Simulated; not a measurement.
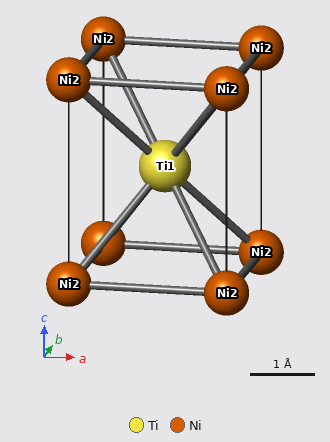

*The structure (ball-and-stick view of the cell of the calculation, seen slightly off an axis; atoms are numbered from 1 in the order of the input).*

**TiNi: single-point calculation**

System: TiNi (2 atoms in the cell).
Method: DFT, LDA, PAW with the program's default frozen-core files, scalar-relativistic, no spin polarisation.

The structure derives from a Materials Project entry. Its volume is 0.82 times that of the source entry. It belongs to a series of runs on one base structure; here: volume scaled by 0.82, no spin polarisation, PAW files. Figures and captions count atoms from 1; the log counts them from 0 in places.

**Input**
```yaml
crystal:
  lattice:
    - [2.560684694, 0.0, 0.0]
    - [0.0, 2.560684694, 0.0]
    - [0.0, 0.0, 3.3521645272]
  atoms:
    - { symbol: Ti, position: [0.5, 0.5, 0.5] }
    - { symbol: Ni, position: [0.0, 0.0, 0.0] }
kpoints:
  mp_grid: { grid: [12, 12, 9] }
scf:
  occupations: { method: fermi_dirac, width: 0.08 }
  lower_state_search: "off"
hamiltonian:
  xc: lda
  pseudopotentials: { kind: paw }
output:
  forces: true
  stress: true
  eigenvalues: true
```

Hardware: 1 thread of Arm Neoverse V2, 24 GiB of memory available, shared host.

Command:
```bash
dft run input.yaml --threads 1 --pin off --max-ram 3072MiB --backend cpu --events-out ev --progress --plain --runs-dir out
```

**The program's output**
```
Engine: dft, aarch64-unknown-linux-gnu
Pseudopotentials: kind: paw
Pseudopotential: Ti, paw, valence charge 12, recommended cutoff 420 eV (normal), Ti.paw
Pseudopotential: Ni, paw, valence charge 18, recommended cutoff 420 eV (normal), Ni.paw
Functional definition: SPW92
  exchange = slater_x
  correlation = pw_c
Crystal: 2 atoms, lattice volume = 21.980 Å³
Basis set: ecut = 420 eV, 423 PW (Γ)
Bands: 19, of which v1, the nominal top of the filled ones, is band 15 counted from 1 (14 counted from 0)
Symmetry: 16 space group operations
Space group: P4/mmm (ITA 123), of the structure as read, at distance tolerance 2.8e-5 Å
k-points: 140 of 1296
Non-local potential: Ti, projectors of the file, l = 0: 3, l = 1: 2, l = 2: 3, l = 3: 1
Non-local potential: Ni, projectors of the file, l = 0: 3, l = 1: 2, l = 2: 3, l = 3: 1
PAW form: soft (Blöchl's): semilocal exchange-correlation on the pseudo side does not see the compensation charge
PAW frozen core: Ti, regenerated for the run's functional, and the local potential with it (the file was generated under x = pbe(κ = 0.804, μ = 0.2195149727645171), c = pbe(β = 0.06672455060314922))
PAW frozen core: Ni, regenerated for the run's functional, and the local potential with it (the file was generated under x = pbe(κ = 0.804, μ = 0.2195149727645171), c = pbe(β = 0.06672455060314922))
PAW one-centre angular grid: Ti, 590 points (default); XC on 64 Gauss nodes
PAW one-centre angular grid: Ni, 590 points (default); XC on 64 Gauss nodes
Initial density: superposition of atomic densities (neutral atoms: chi_scale 0, normalization atom), corrected by the library's trained network
Initial wavefunctions: pseudopotential atomic-orbital guess
Functional: x = slater, c = lda
SCF iter   1: F=—  HF=-8224.211475 eV  |F-HF|=—  |Δ(HF+E_count)|=         —  Δρ=2.01e-2  dr2=4.14e-2  ethr=1.77e-3  ⟨swp⟩=3.6  Hψ=10157  notcnv=0
preconditioner: auto → none  [metal: Δε(μ)=0.005 eV  Ē_g=14.010 eV  σ=0.080 eV  W_gap=0.02  n_scr=6 (ndim 8)  ℏωp=35.4 eV  f_vac=0.000  D(μ)=2.09/eV (n_scr^D=28)  sad-step TF]
SCF iter   2: F=—  HF=-8224.204368 eV  |F-HF|=—  |Δ(HF+E_count)|=   7.11e-3  Δρ=4.52e-3  dr2=4.88e-3  ethr=1.38e-4  ⟨swp⟩=2.4  Hψ=5068  notcnv=0
SCF iter   3: F=—  HF=-8224.203581 eV  |F-HF|=—  |Δ(HF+E_count)|=   7.88e-4  Δρ=2.07e-3  dr2=7.91e-4  ethr=1.63e-5  ⟨swp⟩=1.9  Hψ=3298  notcnv=0
SCF iter   4: F=—  HF=-8224.203509 eV  |F-HF|=—  |Δ(HF+E_count)|=   7.19e-5  Δρ=4.49e-4  dr2=1.50e-5  ethr=2.64e-6  ⟨swp⟩=1.1  Hψ=2710  notcnv=0
SCF iter   5: F=—  HF=-8224.203502 eV  |F-HF|=—  |Δ(HF+E_count)|=   6.41e-6  Δρ=7.43e-5  dr2=7.15e-7  ethr=4.99e-8  ⟨swp⟩=1.7  Hψ=3309  notcnv=0
SCF iter   6: F=-8224.203502 eV  HF=-8224.203502 eV  |F-HF|=6.46e-10  |Δ(HF+E_count)|=   6.16e-8  Δρ=5.48e-6  dr2=3.17e-9  ethr=3.33e-10  ⟨swp⟩=5.1  Hψ=10721  notcnv=0
SCF 1 converged in 6 iterations: F = -8224.203502 eV  dr2 = 3.17e-9
  greatest PAW one-centre occupation: 1.001 electrons in one spin orbital (limit 2), on the Ni atom at site 1 (counted from 0), in its partial waves of l = 1
SCF converged after 6 iterations
Free energy (F): -8224.203502 eV
Harris-Foulkes:  -8224.203502 eV  (|F-HF|=6.46e-10)
Internal energy: -8224.159485 eV  (E = F + TS)
E sigma→0 (E₀):  -8224.181494 eV
Entropy (-TS):   -0.044017 eV (-22.009 meV/atom)
Fermi energy:    19.991525 eV
--- Per-component energies (eV) ---
  E_band       = -334.979245
  E_kinetic    = 568.425648
  E_local      = -4176.980554  (includes V_loc(G=0)·N_el)
  E_nonlocal   = 647.922049
  E_hartree    = 1779.393146
  E_xc         = -186.318435
  E_vxc        = -237.797040  (∫ρ·V_xc dr)
  E_paw        = -2561.203725  (= ΣΔE_a)
  E_vpaw       = -695.337396  (= ΣTr[D̂ρ^β])
  E_aug_tail   = 0.000580  (compensation charges beyond the density's cutoff)
  E_ewald      = -4296.158265
  E_core_change = 0.760071  (= ΣΔE_core)
  E_smearing   = -0.044017  (= −TS)
  E_closure    = 0.000000  (closes the sum)
  Σ components = -8224.203502   (vs F -8224.203502, Δ=0.00e0)
--- Forces (eV/Å), atoms counted from 1 ---
  atom   1  Ti     0.00000000    -0.00000000    -0.00000000
  atom   2  Ni    -0.00000000     0.00000000     0.00000000
  max |Σ_I F_I| component: 3.25e-29 eV/Å
--- Stress (GPa, compression-positive) ---
       29.162244      -0.000000       0.000000
       -0.000000      29.162244      -0.000000
        0.000000      -0.000000      32.634851
  P = ⅓ Tr σ = 30.3198 GPa (303.198 kbar)
--- Band table (eV; the first three rows and the last of 140) ---
  k-point 0: bands = ["-82.9986", "-43.8876", "-43.7533", "-43.7533", "-35.8953", "-12.4640", "-11.8861", "-11.8861", "11.6184", "14.9685", "15.5417", "17.6348", "17.6348", "18.5162", "19.5692", "20.8411", "23.7425", "23.7425", "24.2867"]
  k-point 1: bands = ["-82.9986", "-43.8886", "-43.7533", "-43.7533", "-35.8930", "-12.4823", "-11.8862", "-11.8862", "11.8223", "15.0511", "15.6093", "17.6698", "17.6698", "18.5256", "19.4667", "20.6541", "23.5651", "23.5651", "24.2706"]
  k-point 2: bands = ["-82.9985", "-43.8911", "-43.7532", "-43.7532", "-35.8871", "-12.5284", "-11.8863", "-11.8863", "12.4055", "15.2618", "15.7975", "17.7644", "17.7644", "18.5497", "19.1911", "20.0452", "23.1387", "23.1387", "23.3913"]
  k-point 139: bands = ["-82.9822", "-43.8728", "-43.8340", "-43.8340", "-35.5279", "-12.8687", "-12.8687", "-12.2868", "16.1753", "16.5210", "16.7955", "16.7955", "18.1675", "18.1675", "18.3069", "19.1454", "23.4343", "25.5680", "28.6754"]
```

**Key numbers**

| quantity | value |
| --- | --- |
| outcome | converged |
| space group (tolerance 0.01 Å) | P4/mmm (123) |
| electrons treated | 30 |
| free energy | −8224.2035 eV |
| Fermi energy | 19.992 eV |
| pressure | 30.32 GPa |
| largest force (length of the vector) | under 0.001 eV/Å |
| wall time | 2.8 s |
| peak memory | 0.34 GiB |

**Remarks**

The run has no spin polarisation, so a magnetic state may lie lower. The cell is under a pressure of 30 GPa at this level, so it is not at its equilibrium volume.
